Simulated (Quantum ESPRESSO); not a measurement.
# Carriers in SrO, part 4 of 5

How do electrons and holes move in SrO? Find the band edges, their curvature and the transport coefficients against doping.

Quantum ESPRESSO 7.5; DFT LDA, scalar-relativistic, plane waves, PseudoDojo norm-conserving pseudopotentials.

So far, gap on the ground-state mesh (eV): step 2 (a first look on a coarse mesh) 2.47; step 3 (relaxation) 2.65. The relaxed cell has a = 4.187, c = 5.046 Å (conventional setting).

## 5. Band mesh and path

Transport needs the bands over the whole zone. They are solved at fixed density on 18×18×12 points, with empty bands.

Contents of nscf.in:

```
 &control
  verbosity = 'high'
    calculation='nscf',
    prefix='x',
    outdir='./tmp',
    pseudo_dir='./pseudo',
 /
 &system
  nbnd = 26
    ibrav=0,
    nat=4,
    ntyp=2,
    ecutwfc=84.0,
    occupations='fixed',
 /
 &electrons
  diago_full_acc = .true.
  diago_thr_init = 1.0d-9
    conv_thr=1.0d-12,
    mixing_beta=0.7,
    electron_maxstep=100,
 /
ATOMIC_SPECIES
 Sr     87.6200  Sr.upf
 O      15.9990  O.upf
CELL_PARAMETERS angstrom
     4.186757247    0.000000000    0.000000000
    -2.093378623    3.625838136    0.000000000
     0.000000000    0.000000000    5.046337504
ATOMIC_POSITIONS crystal
 Sr     0.333333333   0.666666667   0.937500000
 Sr     0.666666667   0.333333333   0.437500000
 O      0.333333333   0.666666667   0.437500000
 O      0.666666667   0.333333333   0.937500000
K_POINTS automatic
 18 18 12 0 0 0
```

On the command line:

```sh
> OMP_NUM_THREADS=1 mpirun -n 4 pw.x -nk 4 -in nscf.in > nscf.out
```

The program printed:

```text
[banner, memory and clock lines left out]
Program PWSCF v.7.5

     Atomic positions and unit cell read from directory:
     ./tmp/x.save/

     Message from routine setup:
     using ibrav=0 with symmetry is DISCOURAGED, use correct ibrav instead

     G-vector sticks info

     bravais-lattice index     =            0
     lattice parameter (alat)  =       7.9118  a.u.
     unit-cell volume          =     516.9626 (a.u.)^3
     number of atoms/cell      =            4
     number of atomic types    =            2
     number of electrons       =        32.00
     number of Kohn-Sham states=           26
     kinetic-energy cutoff     =      84.0000  Ry
     charge density cutoff     =     336.0000  Ry
     Exchange-correlation= SLA  PW   NOGX NOGC
                           (   1   4   0   0   0   0   0)

     celldm(1)=   7.911825  celldm(2)=   0.000000  celldm(3)=   0.000000
     celldm(4)=   0.000000  celldm(5)=   0.000000  celldm(6)=   0.000000

     crystal axes: (cart. coord. in units of alat)
               a(1) = (   1.000000   0.000000   0.000000 )
               a(2) = (  -0.500000   0.866025   0.000000 )
               a(3) = (   0.000000   0.000000   1.205309 )

     reciprocal axes: (cart. coord. in units 2 pi/alat)
               b(1) = (  1.000000  0.577350 -0.000000 )
               b(2) = (  0.000000  1.154701  0.000000 )
               b(3) = (  0.000000 -0.000000  0.829663 )

     PseudoPot. # 1 for Sr read from file:
     ./pseudo/Sr.upf
     Pseudo is Norm-conserving + core correction, Zval = 10.0
     Using radial grid of 1812 points,  6 beta functions with:
                l(1) =   0
                l(2) =   0
                l(3) =   1
                l(4) =   1
                l(5) =   2
                l(6) =   2

     PseudoPot. # 2 for O  read from file:
     ./pseudo/O.upf
     Pseudo is Norm-conserving + core correction, Zval =  6.0
     Using radial grid of  926 points,  5 beta functions with:
                l(1) =   0
                l(2) =   0
                l(3) =   1
                l(4) =   1
                l(5) =   2

     atomic species   valence    mass     pseudopotential
     Sr               10.00    87.62000     Sr( 1.00)
     O                 6.00    15.99900     O ( 1.00)

     12 Sym. Ops. (no inversion) found ( 6 have fractional translation)

   Cartesian axes

     site n.     atom                  positions (alat units)
         1        Sr     tau(   1) = (  -0.0000000   0.5773503   1.1299775  )
         2        Sr     tau(   2) = (   0.5000000   0.2886751   0.5273228  )
         3        O      tau(   3) = (  -0.0000000   0.5773503   0.5273228  )
         4        O      tau(   4) = (   0.5000000   0.2886751   1.1299775  )

   Crystallographic axes

     site n.     atom                  positions (cryst. coord.)
         1        Sr     tau(   1) = (  0.3333333  0.6666667  0.9375000  )
         2        Sr     tau(   2) = (  0.6666667  0.3333333  0.4375000  )
         3        O      tau(   3) = (  0.3333333  0.6666667  0.4375000  )
         4        O      tau(   4) = (  0.6666667  0.3333333  0.9375000  )

     number of k points=   259
                       cart. coord. in units 2pi/alat
        k(    1) = (   0.0000000   0.0000000   0.0000000), wk =   0.0005144
        k(    2) = (   0.0000000   0.0000000   0.0691385), wk =   0.0010288
        k(    3) = (   0.0000000   0.0000000   0.1382771), wk =   0.0010288
        k(    4) = (   0.0000000   0.0000000   0.2074156), wk =   0.0010288
        k(    5) = (   0.0000000   0.0000000   0.2765542), wk =   0.0010288
        k(    6) = (   0.0000000   0.0000000   0.3456927), wk =   0.0010288
        [...]

                       cryst. coord.
        k(    1) = (   0.0000000   0.0000000   0.0000000), wk =   0.0005144
        k(    2) = (   0.0000000   0.0000000   0.0833333), wk =   0.0010288
        k(    3) = (   0.0000000   0.0000000   0.1666667), wk =   0.0010288
        k(    4) = (   0.0000000   0.0000000   0.2500000), wk =   0.0010288
        k(    5) = (   0.0000000   0.0000000   0.3333333), wk =   0.0010288
        k(    6) = (   0.0000000   0.0000000   0.4166667), wk =   0.0010288
        [...]

     Dense  grid:    53707 G-vectors     FFT dimensions: (  48,  48,  60)

     Dynamical RAM for                 wfc:       2.67 MB

     Dynamical RAM for     wfc (w. buffer):       2.67 MB

     Dynamical RAM for           str. fact:       1.64 MB

     Dynamical RAM for           local pot:       0.00 MB

     Dynamical RAM for          nlocal pot:       6.36 MB

     Dynamical RAM for                qrad:       2.94 MB

     Dynamical RAM for          rho,v,vnew:       5.62 MB

     Dynamical RAM for           G-vectors:       3.48 MB

     Dynamical RAM for          h,s,v(r/c):       0.12 MB

     Dynamical RAM for          <psi|beta>:       0.02 MB

     Dynamical RAM for                 psi:       5.33 MB

     Dynamical RAM for                hpsi:       5.33 MB

     Dynamical RAM for      wfcinit/wfcrot:       5.35 MB

     The potential is recalculated from file :
     ./tmp/x.save/charge-density

     Starting wfcs are   18 randomized atomic wfcs +    8 random wfcs

     Band Structure Calculation
     Davidson diagonalization with overlap

     Computing kpt #:     1  of    65 on this pool

     Computing kpt #:     2  of    65 on this pool

     Computing kpt #:     3  of    65 on this pool

     Computing kpt #:     4  of    65 on this pool

     Computing kpt #:     5  of    65 on this pool

     Computing kpt #:     6  of    65 on this pool

     Computing kpt #:     7  of    65 on this pool

     Computing kpt #:     8  of    65 on this pool

     Computing kpt #:     9  of    65 on this pool

     Computing kpt #:    10  of    65 on this pool

     Computing kpt #:    11  of    65 on this pool

     Computing kpt #:    12  of    65 on this pool

     Computing kpt #:    13  of    65 on this pool

     Computing kpt #:    14  of    65 on this pool

     Computing kpt #:    15  of    65 on this pool

     Computing kpt #:    16  of    65 on this pool

[...]
Computing kpt #:    58  of    65 on this pool

     Computing kpt #:    59  of    65 on this pool

     Computing kpt #:    60  of    65 on this pool

     Computing kpt #:    61  of    65 on this pool

     Computing kpt #:    62  of    65 on this pool

     Computing kpt #:    63  of    65 on this pool

     Computing kpt #:    64  of    65 on this pool

     Computing kpt #:    65  of    65 on this pool

     ethr =  1.00E-09,  avg # of iterations = 34.7

     End of band structure calculation

          k = 0.0000 0.0000 0.0000 (  6723 PWs)   bands (ev):

   -25.6753 -25.4517  -8.5013  -8.4701  -8.3912  -7.8775  -7.8775  -7.5040
    -7.5040  -7.2777   5.0811   5.0811   5.3268   5.3268   6.0503   6.2436
     8.8978  12.4355  12.4355  13.6482  14.5863  15.1482  15.1482  15.3157
    15.3564  15.3564

          k = 0.0000 0.0000 0.0691 (  6735 PWs)   bands (ev):

   -25.6715 -25.4555  -8.7426  -8.5487  -8.1135  -7.8711  -7.8711  -7.5103
    -7.5103  -7.1971   5.0752   5.0752   5.3138   5.3138   5.9770   6.1205
     8.9795  12.5143  12.5143  13.3844  14.7388  15.1706  15.1706  15.3184
    15.3184  15.5683

          k = 0.0000 0.0000 0.1383 (  6718 PWs)   bands (ev):

   -25.6602 -25.4665  -8.9821  -8.7283  -7.8525  -7.8525  -7.7688  -7.5289
    -7.5289  -7.0161   5.0604   5.0604   5.2774   5.2774   5.7780   5.8174
     9.1885  12.7422  12.7422  12.8422  15.1604  15.2174  15.2174  15.2404
    15.2404  16.0765

          k = 0.0000 0.0000 0.2074 (  6730 PWs)   bands (ev):

   -25.6423 -25.4841  -9.1646  -8.9295  -7.8228  -7.8228  -7.5585  -7.5585
    -7.4262  -6.8264   5.0442   5.0442   5.2247   5.2247   5.4600   5.5066
     9.4718  12.2446  13.0938  13.0938  15.0728  15.0728  15.3672  15.3672
    15.7567  16.6067

     [... levels at further points cut ...]
          k = 0.3333 0.5774-0.4148 (  6690 PWs)   bands (ev):

   -25.5328 -25.5328 -10.1582 -10.1582  -7.9157  -7.9157  -7.3323  -7.3323
    -5.9522  -5.9522   4.5222   4.5222   5.3140   5.3140   5.9037   5.9037
    10.5589  10.5589  14.0051  14.0051  14.4058  14.4058  15.9755  15.9755
    17.1719  17.1719

     highest occupied, lowest unoccupied level (ev):     6.2436    8.8978

     XML data file, pseudopotentials, collected wavefunctions
```

Elapsed: 1.9 min, on 4 MPI ranks of Arm Neoverse V2, shared host; peak memory 0.08 GiB; 7.6 min of CPU time.

This step gave:

```
gap on the band mesh : 2.654 eV
```

## 6. Bands along a path

Eigenvalues along a path through the zone show the dispersion between the points of the mesh.

A path through the symmetry points, for the eye.

bands.in, as its differences from nscf.in of step 5:

```diff
@@ -2,3 +2,3 @@
   verbosity = 'high'
-    calculation='nscf',
+    calculation='bands',
     prefix='x',
@@ -34,3 +34,12 @@
  O      0.666666667   0.333333333   0.937500000
-K_POINTS automatic
- 18 18 12 0 0 0
+K_POINTS crystal
+ 75
+   0.000000000  0.000000000  0.000000000 1
+   0.062500000  0.000000000  0.000000000 1
+   0.125000000  0.000000000  0.000000000 1
+   0.187500000  0.000000000  0.000000000 1
+   0.250000000  0.000000000  0.000000000 1
+   0.312500000  0.000000000  0.000000000 1
+   0.375000000  0.000000000  0.000000000 1
+   0.437500000  0.000000000  0.000000000 1
+      [... 67 more points cut here ...]
```

On the command line:

```sh
> OMP_NUM_THREADS=1 mpirun -n 4 pw.x -nk 4 -in bands.in > bands.out
```

The program printed:

```text
[banner, memory and clock lines left out]
Program PWSCF v.7.5

     Atomic positions and unit cell read from directory:
     ./tmp/x.save/

     Message from routine setup:
     using ibrav=0 with symmetry is DISCOURAGED, use correct ibrav instead

     G-vector sticks info

     bravais-lattice index     =            0
     lattice parameter (alat)  =       7.9118  a.u.
     unit-cell volume          =     516.9626 (a.u.)^3
     number of atoms/cell      =            4
     number of atomic types    =            2
     number of electrons       =        32.00
     number of Kohn-Sham states=           26
     kinetic-energy cutoff     =      84.0000  Ry
     charge density cutoff     =     336.0000  Ry
     Exchange-correlation= SLA  PW   NOGX NOGC
                           (   1   4   0   0   0   0   0)

     celldm(1)=   7.911825  celldm(2)=   0.000000  celldm(3)=   0.000000
     celldm(4)=   0.000000  celldm(5)=   0.000000  celldm(6)=   0.000000

     crystal axes: (cart. coord. in units of alat)
               a(1) = (   1.000000   0.000000   0.000000 )
               a(2) = (  -0.500000   0.866025   0.000000 )
               a(3) = (   0.000000   0.000000   1.205309 )

     reciprocal axes: (cart. coord. in units 2 pi/alat)
               b(1) = (  1.000000  0.577350 -0.000000 )
               b(2) = (  0.000000  1.154701  0.000000 )
               b(3) = (  0.000000 -0.000000  0.829663 )

     PseudoPot. # 1 for Sr read from file:
     ./pseudo/Sr.upf
     Pseudo is Norm-conserving + core correction, Zval = 10.0
     Using radial grid of 1812 points,  6 beta functions with:
                l(1) =   0
                l(2) =   0
                l(3) =   1
                l(4) =   1
                l(5) =   2
                l(6) =   2

     PseudoPot. # 2 for O  read from file:
     ./pseudo/O.upf
     Pseudo is Norm-conserving + core correction, Zval =  6.0
     Using radial grid of  926 points,  5 beta functions with:
                l(1) =   0
                l(2) =   0
                l(3) =   1
                l(4) =   1
                l(5) =   2

     atomic species   valence    mass     pseudopotential
     Sr               10.00    87.62000     Sr( 1.00)
     O                 6.00    15.99900     O ( 1.00)

     12 Sym. Ops. (no inversion) found ( 6 have fractional translation)

   Cartesian axes

     site n.     atom                  positions (alat units)
         1        Sr     tau(   1) = (  -0.0000000   0.5773503   1.1299775  )
         2        Sr     tau(   2) = (   0.5000000   0.2886751   0.5273228  )
         3        O      tau(   3) = (  -0.0000000   0.5773503   0.5273228  )
         4        O      tau(   4) = (   0.5000000   0.2886751   1.1299775  )

   Crystallographic axes

     site n.     atom                  positions (cryst. coord.)
         1        Sr     tau(   1) = (  0.3333333  0.6666667  0.9375000  )
         2        Sr     tau(   2) = (  0.6666667  0.3333333  0.4375000  )
         3        O      tau(   3) = (  0.3333333  0.6666667  0.4375000  )
         4        O      tau(   4) = (  0.6666667  0.3333333  0.9375000  )

     number of k points=    75
                       cart. coord. in units 2pi/alat
        k(    1) = (   0.0000000   0.0000000   0.0000000), wk =   0.0266667
        k(    2) = (   0.0625000   0.0360844   0.0000000), wk =   0.0266667
        k(    3) = (   0.1250000   0.0721688   0.0000000), wk =   0.0266667
        k(    4) = (   0.1875000   0.1082532   0.0000000), wk =   0.0266667
        k(    5) = (   0.2500000   0.1443376   0.0000000), wk =   0.0266667
        k(    6) = (   0.3125000   0.1804220   0.0000000), wk =   0.0266667
        [...]

                       cryst. coord.
        k(    1) = (   0.0000000   0.0000000   0.0000000), wk =   0.0266667
        k(    2) = (   0.0625000  -0.0000000   0.0000000), wk =   0.0266667
        k(    3) = (   0.1250000  -0.0000000   0.0000000), wk =   0.0266667
        k(    4) = (   0.1875000  -0.0000000   0.0000000), wk =   0.0266667
        k(    5) = (   0.2500000  -0.0000000   0.0000000), wk =   0.0266667
        k(    6) = (   0.3125000  -0.0000000   0.0000000), wk =   0.0266667
        [...]

     Dense  grid:    53707 G-vectors     FFT dimensions: (  48,  48,  60)

     Dynamical RAM for                 wfc:       2.67 MB

     Dynamical RAM for     wfc (w. buffer):       2.67 MB

     Dynamical RAM for           str. fact:       1.64 MB

     Dynamical RAM for           local pot:       0.00 MB

     Dynamical RAM for          nlocal pot:       6.36 MB

     Dynamical RAM for                qrad:       2.94 MB

     Dynamical RAM for          rho,v,vnew:       5.62 MB

     Dynamical RAM for           G-vectors:       3.48 MB

     Dynamical RAM for          h,s,v(r/c):       0.12 MB

     Dynamical RAM for          <psi|beta>:       0.02 MB

     Dynamical RAM for                 psi:       5.33 MB

     Dynamical RAM for                hpsi:       5.33 MB

     Dynamical RAM for      wfcinit/wfcrot:       5.35 MB

     The potential is recalculated from file :
     ./tmp/x.save/charge-density

     Starting wfcs are   18 randomized atomic wfcs +    8 random wfcs

     Band Structure Calculation
     Davidson diagonalization with overlap

     Computing kpt #:     1  of    19 on this pool

     Computing kpt #:     2  of    19 on this pool

     Computing kpt #:     3  of    19 on this pool

     Computing kpt #:     4  of    19 on this pool

     Computing kpt #:     5  of    19 on this pool

     Computing kpt #:     6  of    19 on this pool

     Computing kpt #:     7  of    19 on this pool

     Computing kpt #:     8  of    19 on this pool

     Computing kpt #:     9  of    19 on this pool

     Computing kpt #:    10  of    19 on this pool

     Computing kpt #:    11  of    19 on this pool

     Computing kpt #:    12  of    19 on this pool

     Computing kpt #:    13  of    19 on this pool

     Computing kpt #:    14  of    19 on this pool

     Computing kpt #:    15  of    19 on this pool

     Computing kpt #:    16  of    19 on this pool

     Computing kpt #:    17  of    19 on this pool

     Computing kpt #:    18  of    19 on this pool

     Computing kpt #:    19  of    19 on this pool

     ethr =  1.00E-09,  avg # of iterations = 32.7

     End of band structure calculation

          k = 0.0000 0.0000 0.0000 (  6723 PWs)   bands (ev):

   -25.6753 -25.4517  -8.5013  -8.4701  -8.3912  -7.8775  -7.8775  -7.5040
    -7.5040  -7.2777   5.0811   5.0811   5.3268   5.3268   6.0503   6.2436
     8.8978  12.4355  12.4355  13.6482  14.5863  15.1482  15.1482  15.3157
    15.3564  15.3564

          k = 0.0625 0.0361 0.0000 (  6710 PWs)   bands (ev):

   -25.6725 -25.4527  -8.6243  -8.5594  -8.3813  -7.8851  -7.7493  -7.5033
    -7.4124  -7.2868   5.0503   5.1109   5.3220   5.3498   6.0449   6.2324
     9.0203  12.3667  12.4147  13.7312  14.5707  14.6916  15.0510  15.1337
    15.4631  16.1422

          k = 0.1250 0.0722 0.0000 (  6714 PWs)   bands (ev):

   -25.6642 -25.4556  -8.8568  -8.7576  -8.3522  -7.9063  -7.5020  -7.5019
    -7.3136  -7.2078   4.9793   5.1967   5.3108   5.4158   6.0297   6.2005
     9.3559  12.1920  12.3135  13.9646  14.2963  14.3783  14.9579  15.0892
    15.7474  16.5900

          k = 0.1875 0.1083 0.0000 (  6704 PWs)   bands (ev):

   -25.6512 -25.4605  -9.0950  -8.9808  -8.3054  -7.9366  -7.5009  -7.3568
    -7.2431  -6.9752   4.9115   5.3010   5.3286   5.5161   6.0076   6.1534
     9.8240  11.9710  12.0825  13.9234  14.2116  14.3118  15.0141  15.0685
    16.1357  16.1642

     [... levels at further points cut ...]
          k = 0.3333 0.5774 0.0000 (  6732 PWs)   bands (ev):

   -25.5355 -25.5355  -9.7158  -9.7158  -8.2311  -7.8219  -7.8219  -7.5793
    -6.2430  -6.2430   5.2492   5.2492   5.9278   5.9350   5.9350   6.2076
     9.8135   9.8431  13.7284  13.8403  13.8403  14.7639  14.7639  16.1145
    16.1145  17.5132

     XML data file, pseudopotentials, collected wavefunctions
```

The job ended after 32 s (4 MPI ranks; peak memory 0.09 GiB; 2.1 min of CPU time).

The electronic bands at the labelled points (eV, zero at the Fermi or highest occupied level of the dense run; v1 is the highest filled band, c1 the lowest empty one):

```csv
point,v4,v3,v2,v1,c1,c2,c3,c4
Γ,-0.92,-0.92,-0.19,0.00,2.65,6.19,6.19,7.41
M,-0.32,-0.30,-0.28,-0.28,4.27,4.79,5.05,7.49
K,-0.32,-0.31,-0.31,-0.04,3.57,3.60,7.49,7.60
Γ,-0.92,-0.92,-0.19,0.00,2.65,6.19,6.19,7.41
A,-1.18,-1.18,-1.18,-1.18,4.39,4.39,8.11,8.11
L,-0.97,-0.97,-0.42,-0.42,4.94,4.94,7.57,7.57
H,-0.93,-0.93,-0.34,-0.34,4.32,4.32,7.76,7.76
A,-1.18,-1.18,-1.18,-1.18,4.39,4.39,8.11,8.11
jump to L,-0.97,-0.97,-0.42,-0.42,4.94,4.94,7.57,7.57
M,-0.32,-0.30,-0.28,-0.28,4.27,4.79,5.05,7.49
jump to H,-0.93,-0.93,-0.34,-0.34,4.32,4.32,7.76,7.76
K,-0.32,-0.31,-0.31,-0.04,3.57,3.60,7.49,7.60
```

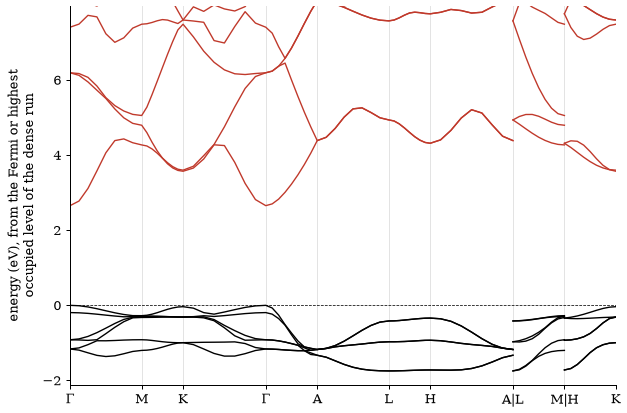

Electronic bands along the path; lines of filled and empty bands in two colours.

On this path the gap is direct, 2.65 eV, with the valence top at Γ and the conduction bottom at Γ.

[end of part 4 of 5]

[Launcher and loader lines and one remark on files are left out of these logs.]

[Logs are printed without paths, hosts, clocks, repeated set-up lines and the standing remarks that a program may print on its own settings, such as how far it seeks lower states.]

[Hosts, paths, dates, database ids (printed as entryN), source tags and the programs' standing remarks are cut or masked in the printed files.]
